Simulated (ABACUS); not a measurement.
## Band-structure run, with input and output: PbS

PbS (Fm-3m, 2 atoms in the cell), computed with Kohn-Sham DFT of a periodic cell, PW91, PseudoDojo NC SR 0.4.1 PBE standard, no spin polarisation (ABACUS 3.10.1).

The structure derives from an entry of the Crystallography Open Database. It belongs to a series of runs on one base structure; here: bands on the converged density.

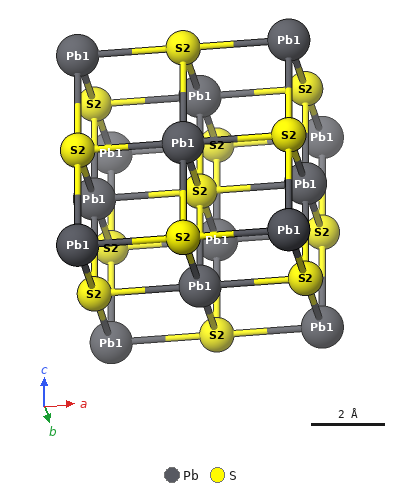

Figure 1. The structure (ball-and-stick view of the cell 4 times as large as that of the calculation, set on its symmetry axes, seen at an oblique angle; atoms are numbered from 1 in the order of the input).

**The input**
```
INPUT_PARAMETERS
suffix              PbS
calculation         nscf
basis_type          pw
pseudo_dir          ./
symmetry            -1
dft_functional      GGA_X_PW91+GGA_C_PW91
ecutwfc             63.0
pseudo_rcut         10
nspin               1
nbands              20
ks_solver           dav
smearing_method     fd
smearing_sigma      0.00367493
scf_thr             1e-08
scf_nmax            100
mixing_type         broyden
mixing_beta         0.7
init_chg            file
pw_diag_thr         1e-07
out_band            1
kpar                4
```

**File STRU**
```
ATOMIC_SPECIES
Pb 207.2000 Pb.upf
S 32.0600 S.upf

LATTICE_CONSTANT
1.8897261246

LATTICE_VECTORS
-2.9657500000 0.0000000000 2.9657500000
0.0000000000 2.9657500000 2.9657500000
-2.9657500000 2.9657500000 0.0000000000

ATOMIC_POSITIONS
Direct

Pb
0.0
1
0.0000000000 0.0000000000 0.0000000000 1 1 1

S
0.0
1
0.5000000000 0.5000000000 0.5000000000 1 1 1
```

**File KPT**
```
K_POINTS
12
Line
0.00000000 0.00000000 0.00000000 10 // G
0.50000000 0.00000000 0.50000000 10 // X
0.50000000 0.25000000 0.75000000 10 // W
0.37500000 0.37500000 0.75000000 10 // K
0.00000000 0.00000000 0.00000000 10 // G
0.50000000 0.50000000 0.50000000 10 // L
0.62500000 0.25000000 0.62500000 10 // U
0.50000000 0.25000000 0.75000000 10 // W
0.50000000 0.50000000 0.50000000 10 // L
0.37500000 0.37500000 0.75000000 1 // K
0.62500000 0.25000000 0.62500000 10 // U
0.50000000 0.00000000 0.50000000 1 // X
```

Launched with:
```bash
OMP_NUM_THREADS=1 mpirun -np 4 abacus > log
```

**Output**
```
ABACUS v3.10.1

               Atomic-orbital Based Ab-initio Computation at UStc

 ------------------------------------------------------------------------------------

 READING GENERAL INFORMATION
                           global_out_dir = OUT.PbS/
                           global_in_card = INPUT
                               pseudo_dir = ./
                              orbital_dir =
                                    DSIZE = 4
                                    GSIZE = 1

 READING UNITCELL INFORMATION
                                    ntype = 2
                  lattice constant (Bohr) = 1.88973
              lattice constant (Angstrom) = 1

 READING ATOM TYPE 1
                               atom label = Pb
                      L=0, number of zeta = 1
                      L=1, number of zeta = 1
                      L=2, number of zeta = 1
             number of atom for this type = 1

 READING ATOM TYPE 2
                               atom label = S
                      L=0, number of zeta = 1
                      L=1, number of zeta = 1
                      L=2, number of zeta = 1
             number of atom for this type = 1

                        TOTAL ATOM NUMBER = 2
DIRECT COORDINATES
    atom                   x                   y                   z     mag                  vx                  vy                  vz
taud_Pb1            0.0000000000        0.0000000000        0.0000000000  0.0000        0.0000000000        0.0000000000        0.0000000000
taud_S1            0.5000000000        0.5000000000        0.5000000000  0.0000        0.0000000000        0.0000000000        0.0000000000

                          Volume (Bohr^3) = 352.071
                             Volume (A^3) = 52.1715

 Lattice vectors: (Cartesian coordinate: in unit of a_0)
             -2.96575                  +0            +2.96575
                   +0            +2.96575            +2.96575
             -2.96575            +2.96575                  +0
 Reciprocal vectors: (Cartesian coordinate: in unit of 2 pi/a_0)
            -0.168591           -0.168591           +0.168591
            +0.168591           +0.168591           +0.168591
            -0.168591           +0.168591           -0.168591
 The esolver type has been set to : ksdft_pw

                PAO radial cut off (Bohr) = 10

 Read in pseudopotential file is Pb.upf
                     pseudopotential type = NC
          exchange-correlation functional = PBE
                 nonlocal core correction = 1
                        valence electrons = 14
                                     lmax = 2
                           number of zeta = 3
                     number of projectors = 6
                           L of projector = 0
                           L of projector = 0
                           L of projector = 1
                           L of projector = 1
                           L of projector = 2
                           L of projector = 2
 XC functional updated to : GGA_X_PW91+GGA_C_PW91
          exchange-correlation functional = GGA_X_PW91+GGA_C_PW91
                PAO radial cut off (Bohr) = 10

 Read in pseudopotential file is S.upf
                     pseudopotential type = NC
          exchange-correlation functional = PBE
                 nonlocal core correction = 1
                        valence electrons = 6
                                     lmax = 2
                           number of zeta = 2
                     number of projectors = 6
                           L of projector = 0
                           L of projector = 0
                           L of projector = 1
                           L of projector = 1
                           L of projector = 2
                           L of projector = 2
 XC functional updated to : GGA_X_PW91+GGA_C_PW91
          exchange-correlation functional = GGA_X_PW91+GGA_C_PW91
     initial pseudo atomic orbital number = 13

 SETUP THE ELECTRONS NUMBER
            electron number of element Pb = 14
      total electron number of element Pb = 14
             electron number of element S = 6
       total electron number of element S = 6
            AUTOSET number of electrons:  = 20
                           occupied bands = 10
                                   NBANDS = 20
                                   NLOCAL = 18

%%%%%%%%%%%%%%%%%%%%%%%%%%%%%%%%%%%%%%%%%%%%%%%%%%%%%%%%%%%%%%%%%%%%%%%%%%%%%%%%%%%%%%%%%%%%%%%%%%%%%%%%%%
 Warning: the number of valence electrons in pseudopotential > 4 for Pb: [Xe] 4f14 5d10 6s2 6p2
 Pseudopotentials with additional electrons can yield (more) accurate outcomes, but may be less efficient.
 If you're confident that your chosen pseudopotential is appropriate, you can safely ignore this warning.
%%%%%%%%%%%%%%%%%%%%%%%%%%%%%%%%%%%%%%%%%%%%%%%%%%%%%%%%%%%%%%%%%%%%%%%%%%%%%%%%%%%%%%%%%%%%%%%%%%%%%%%%%%

 SETUP THE PLANE WAVE BASIS
 energy cutoff for charge/potential (unit:Ry) = 252
            fft grid for charge/potential = [ 45, 45, 45 ]
                        fft grid division = [ 1, 1, 1 ]
        big fft grid for charge/potential = [ 45, 45, 45 ]
                                     nbxx = 91125
                                     nrxx = 91125

 SETUP PLANE WAVES FOR CHARGE/POTENTIAL
                    number of plane waves = 23589
                         number of sticks = 1075

 PARALLEL PW FOR CHARGE/POTENTIAL
     PROC   COLUMNS(POT)             PW
        1           1075          23589
 --------------- sum -------------------
        1           1075          23589
                            number of |g| = 269
                                  max |g| = 22.7385
                                  min |g| = 0

----------- Double Check Mixing Parameters Begin ------------
mixing_type: broyden
mixing_beta: 0.7
mixing_gg0: 1
mixing_gg0_min: 0.1
mixing_ndim: 8
----------- Double Check Mixing Parameters End ------------

 SETUP K-POINTS
                                    nspin = 1
                                   nkstot = 102
K-POINTS DIRECT COORDINATES
 KPOINTS    DIRECT_X    DIRECT_Y    DIRECT_Z  WEIGHT
       1  0.00000000  0.00000000  0.00000000  1.0000
       2  0.05000000  0.00000000  0.05000000  1.0000
       3  0.10000000  0.00000000  0.10000000  1.0000
       4  0.15000000  0.00000000  0.15000000  1.0000
       5  0.20000000  0.00000000  0.20000000  1.0000
       6  0.25000000  0.00000000  0.25000000  1.0000
       7  0.30000000  0.00000000  0.30000000  1.0000
       8  0.35000000  0.00000000  0.35000000  1.0000
       9  0.40000000  0.00000000  0.40000000  1.0000
      10  0.45000000  0.00000000  0.45000000  1.0000
      11  0.50000000  0.00000000  0.50000000  1.0000
      12  0.50000000  0.02500000  0.52500000  1.0000
      13  0.50000000  0.05000000  0.55000000  1.0000
      14  0.50000000  0.07500000  0.57500000  1.0000
      15  0.50000000  0.10000000  0.60000000  1.0000
      16  0.50000000  0.12500000  0.62500000  1.0000
      17  0.50000000  0.15000000  0.65000000  1.0000
      18  0.50000000  0.17500000  0.67500000  1.0000
      19  0.50000000  0.20000000  0.70000000  1.0000
      20  0.50000000  0.22500000  0.72500000  1.0000
      21  0.50000000  0.25000000  0.75000000  1.0000
      22  0.48750000  0.26250000  0.75000000  1.0000
      23  0.47500000  0.27500000  0.75000000  1.0000
      24  0.46250000  0.28750000  0.75000000  1.0000
      25  0.45000000  0.30000000  0.75000000  1.0000
      26  0.43750000  0.31250000  0.75000000  1.0000
      27  0.42500000  0.32500000  0.75000000  1.0000
      28  0.41250000  0.33750000  0.75000000  1.0000
      29  0.40000000  0.35000000  0.75000000  1.0000
      30  0.38750000  0.36250000  0.75000000  1.0000
[... 72 further k points ...]

           k-point number in this process = 26
       minimum distributed K point number = 25

[... K-POINTS CARTESIAN COORDINATES: 26 rows ...]

[... K-POINTS DIRECT COORDINATES: 26 rows ...]

 SETUP PLANE WAVES FOR WAVE FUNCTIONS
     energy cutoff for wavefunc (unit:Ry) = 63
              fft grid for wave functions = [ 45, 45, 45 ]
                    number of plane waves = 3719
                         number of sticks = 313

 PARALLEL PW FOR WAVE FUNCTIONS
     PROC   COLUMNS(POT)             PW
        1            313           3719
 --------------- sum -------------------
        1            313           3719

 SETUP NONLOCAL PSEUDOPOTENTIALS IN PLANE WAVE BASIS
 Pb non-local projectors:
 projector 1 L=0
 projector 2 L=0
 projector 3 L=1
 projector 4 L=1
 projector 5 L=2
 projector 6 L=2
 S non-local projectors:
 projector 1 L=0
 projector 2 L=0
 projector 3 L=1
 projector 4 L=1
 projector 5 L=2
 projector 6 L=2
      TOTAL NUMBER OF NONLOCAL PROJECTORS = 36

 Init Non-Local PseudoPotential table :
 Init Non-Local-Pseudopotential done.

                                     npwx = 3000

 Make real space PAO into reciprocal space.
       max mesh points in Pseudopotential = 1001
     dq(describe PAO in reciprocal space) = 0.01
                                    max q = 957

 number of pseudo atomic orbitals for Pb is 3
WARNING: norm of atomic wavefunction # 3 of atomic type Pb is 0.999464, renormalized

 number of pseudo atomic orbitals for S is 2
WARNING: norm of atomic wavefunction # 2 of atomic type S is 0.999996, renormalized

 -------------------------------------------
 NONSELF-CONSISTENT
 -------------------------------------------
                                 init_chg = file
 try to read charge from file
 Read in the charge density: OUT.PbS//PbS-CHARGE-DENSITY.restart

 PW ALGORITHM --------------- ION=   1  ELEC=   1--------------------------------
 k(1/102) Iter steps (avg)=9 threshold=1e-07
 k(2/102) Iter steps (avg)=9 threshold=1e-07
 k(3/102) Iter steps (avg)=9 threshold=1e-07
 k(4/102) Iter steps (avg)=10 threshold=1e-07
 k(5/102) Iter steps (avg)=13 threshold=1e-07
 k(6/102) Iter steps (avg)=17 threshold=1e-07
 k(7/102) Iter steps (avg)=16 threshold=1e-07
 k(8/102) Iter steps (avg)=26 threshold=1e-07
 k(9/102) Iter steps (avg)=22 threshold=1e-07
 k(10/102) Iter steps (avg)=21 threshold=1e-07
 k(11/102) Iter steps (avg)=17 threshold=1e-07
 k(12/102) Iter steps (avg)=18 threshold=1e-07
 k(13/102) Iter steps (avg)=17 threshold=1e-07
 k(14/102) Iter steps (avg)=18 threshold=1e-07
 k(15/102) Iter steps (avg)=16 threshold=1e-07
 k(16/102) Iter steps (avg)=15 threshold=1e-07
 k(17/102) Iter steps (avg)=16 threshold=1e-07
 k(18/102) Iter steps (avg)=20 threshold=1e-07
 k(19/102) Iter steps (avg)=20 threshold=1e-07
 k(20/102) Iter steps (avg)=19 threshold=1e-07
 k(21/102) Iter steps (avg)=20 threshold=1e-07
 k(22/102) Iter steps (avg)=19 threshold=1e-07
 k(23/102) Iter steps (avg)=19 threshold=1e-07
 k(24/102) Iter steps (avg)=21 threshold=1e-07
 k(25/102) Iter steps (avg)=20 threshold=1e-07
 k(26/102) Iter steps (avg)=16 threshold=1e-07
[... levels at 26 k points of this process ...]

 Density error is 0.00000000000
                          Error Threshold = 1.00000000000e-07
----------------------------------------------------------
     Energy           Rydberg                 eV
----------------------------------------------------------
 E_KohnSham     -163.1687909493      -2220.0252926819
 E_KS(sigma->0) -163.1687704827      -2220.0250142189
 E_Harris       -163.1687909493      -2220.0252926819
 E_band         -3.8234086777        -52.0201437992
 E_one_elec     -35.9004118843       -488.4501621734
 E_Hartree      30.4749599289        414.6331013543
 E_xc           -46.5136540148       -632.8507294018
 E_Ewald        -111.2296440458      -1513.3569455350
 E_entropy(-TS) -0.0000409333        -0.0005569260
 E_descf        0.0000000000         0.0000000000
 E_exx          0.0000000000         0.0000000000
 E_Fermi        0.6486083087         8.8247687683
----------------------------------------------------------

 charge density convergence is achieved
 final etot is -2220.0252927 eV
 EFERMI = 8.8247687683 eV

 STATE ENERGY(eV) AND OCCUPATIONS    NSPIN == 1
 1/26 kpoint (Cartesian) = 0.0000 0.0000 0.0000 (2975 pws)
       1       -8.15737      0.0196078
       2       -8.15737      0.0196078
       3       -8.15737      0.0196078
       4       -8.14118      0.0196078
       5       -8.14118      0.0196078
       6       -4.94607      0.0196078
       7        2.57974      0.0196078
       8        6.49487      0.0196078
       9        6.49487      0.0196078
      10        6.49487      0.0196078
      11        13.8320    6.31273e-46
      12        13.8320    6.31207e-46
      13        13.8320    6.31194e-46
      14        15.3772    2.39124e-59
      15        15.3772    2.39123e-59
      16        15.3772    2.39123e-59
      17        17.4383    2.99494e-77
      18        17.7328    8.28339e-80
      19        17.7328    8.28338e-80
      20        17.9443    1.20471e-81

 2/26 kpoint (Cartesian) = -0.016859 0.0000 0.0000 (2951 pws)
       1       -8.15800      0.0196078
       2       -8.15595      0.0196078
       3       -8.15595      0.0196078
       4       -8.14296      0.0196078
       5       -8.14055      0.0196078
       6       -4.91719      0.0196078
       7        2.47839      0.0196078
       8        6.46113      0.0196078
       9        6.46113      0.0196078
      10        6.65507      0.0196078
      11        13.2896    3.24716e-41
      12        13.7369    4.22862e-45
      13        13.7369    4.22862e-45
      14        15.1613    1.79414e-57
      15        15.6058    2.47166e-61
      16        15.6058    2.47166e-61
      17        17.7347    7.97659e-80
      18        17.7615    4.66987e-80
      19        17.8814    4.24204e-81
      20        18.4693    3.31696e-86

 3/26 kpoint (Cartesian) = -0.033718 0.0000 0.0000 (2966 pws)
       1       -8.15981      0.0196078
       2       -8.15182      0.0196078
       3       -8.15182      0.0196078
       4       -8.14881      0.0196078
       5       -8.13872      0.0196078
       6       -4.83068      0.0196078
       7        2.22674      0.0196078
       8        6.36377      0.0196078
       9        6.36377      0.0196078
      10        7.05599      0.0196078
      11        12.2199    6.34447e-32
      12        13.5733    1.11570e-43
      13        13.5733    1.11570e-43
      14        14.7146    1.36078e-53
      15        16.1632    3.55820e-66
      16        16.1632    3.55819e-66
      17        17.8472    8.40388e-81
      18        18.0000    3.96021e-82
      19        18.4225    8.45904e-86
      20        19.8358        0.00000

 4/26 kpoint (Cartesian) = -0.050577 0.0000 0.0000 (2958 pws)
       1       -8.16263      0.0196078
       2       -8.15991      0.0196078
       3       -8.14531      0.0196078
       4       -8.14531      0.0196078
       5       -8.13586      0.0196078
       6       -4.68763      0.0196078
       7        1.92023      0.0196078
       8        6.21396      0.0196078
       9        6.21396      0.0196078
      10        7.47972      0.0196078
      11        11.2171    3.26006e-23
      12        13.4699    8.82488e-43
      13        13.4699    8.82488e-43
      14        14.2373    1.90358e-49
      15        16.9000    1.41883e-72
      16        16.9000    1.41883e-72
      17        17.9893    4.90145e-82
      18        18.1830    1.01921e-83
      19        19.3004        0.00000
      20        21.4565        0.00000

 5/26 kpoint (Cartesian) = -0.067437 0.0000 0.0000 (2946 pws)
       1       -8.17710      0.0196078
       2       -8.16618      0.0196078
       3       -8.13700      0.0196078
       4       -8.13700      0.0196078
       5       -8.13226      0.0196078
       6       -4.49189      0.0196078
       7        1.62973      0.0196078
       8        6.02881      0.0196078
       9        6.02881      0.0196078
      10        7.52301      0.0196078
      11        10.7494    3.76309e-19
      12        13.4646    9.80318e-43
      13        13.4646    9.80318e-43
      14        13.7964    1.28537e-45
      15        17.7418    6.91707e-80
      16        17.7418    6.91707e-80
      17        18.1860    9.59152e-84
      18        18.4445    5.44660e-86
      19        20.2992        0.00000
      20        23.1161        0.00000

 6/26 kpoint (Cartesian) = -0.084296 0.0000 0.0000 (2978 pws)
       1       -8.19996      0.0196078
       2       -8.17013      0.0196078
       3       -8.12827      0.0196078
       4       -8.12765      0.0196078
       5       -8.12765      0.0196078
       6       -4.25252      0.0196078
       7        1.39680      0.0196078
       8        5.82873      0.0196078
       9        5.82873      0.0196078
      10        6.92689      0.0196078
      11        11.0688    6.32491e-22
      12        13.4135    2.72132e-42
      13        13.5540    1.64154e-43
      14        13.5540    1.64154e-43
      15        18.4336    6.77591e-86
      16        18.6355    1.19600e-87
      17        18.6355    1.19600e-87
      18        18.7940    5.01946e-89
      19        21.3938        0.00000
      20        24.2399        0.00000

[... levels at 20 further k points ...]

 --------------------------------------------
 !FINAL_ETOT_IS -2220.025292681942 eV
 --------------------------------------------

 Output bands in file: OUT.PbS/BANDS_1.dat
```

**Standard output**
```
ABACUS v3.10.1

               Atomic-orbital Based Ab-initio Computation at UStc

 dft_functional readin is: GGA_X_PW91+GGA_C_PW91
 dft_functional in pseudopot file is: PBE
 Please make sure this is what you need
 dft_functional readin is: GGA_X_PW91+GGA_C_PW91
 dft_functional in pseudopot file is: PBE
 Please make sure this is what you need

%%%%%%%%%%%%%%%%%%%%%%%%%%%%%%%%%%%%%%%%%%%%%%%%%%%%%%%%%%%%%%%%%%%%%%%%%%%%%%%%%%%%%%%%%%%%%%%%%%%%%%%%%
 Warning: the number of valence electrons in pseudopotential > 4 for Pb: [Xe] 4f14 5d10 6s2 6p2
 Pseudopotentials with additional electrons can yield (more) accurate outcomes, but may be less efficient.
 If you're confident that your chosen pseudopotential is appropriate, you can safely ignore this warning.
%%%%%%%%%%%%%%%%%%%%%%%%%%%%%%%%%%%%%%%%%%%%%%%%%%%%%%%%%%%%%%%%%%%%%%%%%%%%%%%%%%%%%%%%%%%%%%%%%%%%%%%%%

 UNIFORM GRID DIM        : 45 * 45 * 45
 UNIFORM GRID DIM(BIG)   : 45 * 45 * 45
func,idGGA_X_PW91 109
func,idGGA_C_PW91 134
 ---------------------------------------------------------
 ---------------------------------------------------------
 SPIN    KPOINTS         PROCESSORS  THREADS
 1       102             4           4
 ---------------------------------------------------------
 Use plane wave basis
 ---------------------------------------------------------
 ELEMENT NATOM       XC
 Pb      1
 S       1
 ---------------------------------------------------------
 Initial plane wave basis and FFT box
 ---------------------------------------------------------
 -------------------------------------------
 NONSELF-CONSISTENT :
 -------------------------------------------
 START CHARGE      : file
 ITER       ETOT/eV          EDIFF/eV         DRHO     TIME/s
 DA1     -2.22002529e+03   0.00000000e+00   0.0000e+00  20.60
```

**Key numbers**

| quantity | value |
| --- | --- |
| outcome | converged |
| space group (tolerance 0.01 Å) | Fm-3m (225) |
| electrons treated | 20 |
| Fermi energy of the self-consistent step | 8.826 eV |
| gap on the band path | 0.37 eV |
| hardware | 4 threads of Intel Xeon @ 2.50GHz (Skylake/Cascade Lake), 16 GiB of memory available, shared host |
| wall time | 21 s (CPU time 85 s) |
| peak memory | 0.4 GiB |

Spin–orbit coupling is left out, which matters for Pb.
